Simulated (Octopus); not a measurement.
System: Tc, space group P6_3/mmc (No. 194).

Starting cell:
```
CELL_PARAMETERS angstrom
2.74000 0.00000 0.00000
-1.37000 2.37291 0.00000
0.00000 0.00000 4.39800
ATOMIC_POSITIONS crystal
Tc 0.66667 0.33333 0.75000
Tc 0.33333 0.66667 0.25000
```

Calculation (Octopus 16.4): DFT on a real-space grid with pseudopotentials, no spin polarisation; energies at scaled volumes of the given cell, shape and fractions fixed, counted from the fit's minimum, third-order Birch-Murnaghan fit. Level: PBEsol with D3(BJ).

k mesh 8×8×4; occupations Fermi–Dirac; smearing width 0.15 eV; potentials hgh_lda_sc; program settings grid points 17,17,27.

Describe the result: the energy against volume. The volume takes the values 13.44, 13.73, 14.01, 14.30, 14.58, 14.87, 15.16 Å³/atom.

A third-order Birch–Murnaghan fit gives V0 = 13.88 Å³/atom, B0 = 334 GPa and B′ = 5.0. The energy is 15 meV/atom at volume 13.44 Å³/atom and 103 meV/atom at 15.16 Å³/atom; the lowest computed point is at volume 14.01 Å³/atom (1 meV/atom), and no other minimum shows.

```csv
volume (Å³/atom),energy (meV/atom)
13.44,15
13.73,2
14.01,1
14.30,12
14.58,34
14.87,65
15.16,103
```

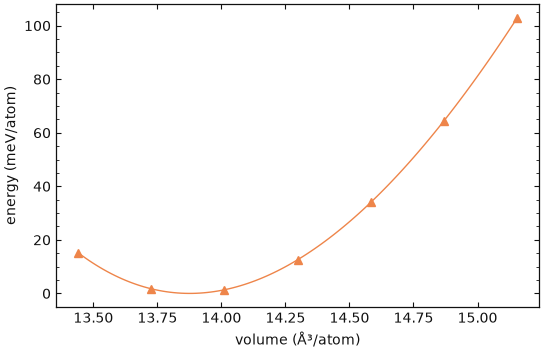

Limits of the calculation: coarse k mesh; older potential set; shape and atomic fractions are frozen while scaling, which makes layered, chain and framework solids too stiff.

Run times: 8 timed runs behind this (PBEsol+D3(BJ) equation of state; inputs of 2 atoms) needed 99 s to 12 min of wall time each (median 1.8 min), on one thread of Arm Neoverse V2. The hosts were shared with other jobs, which can slow a run.
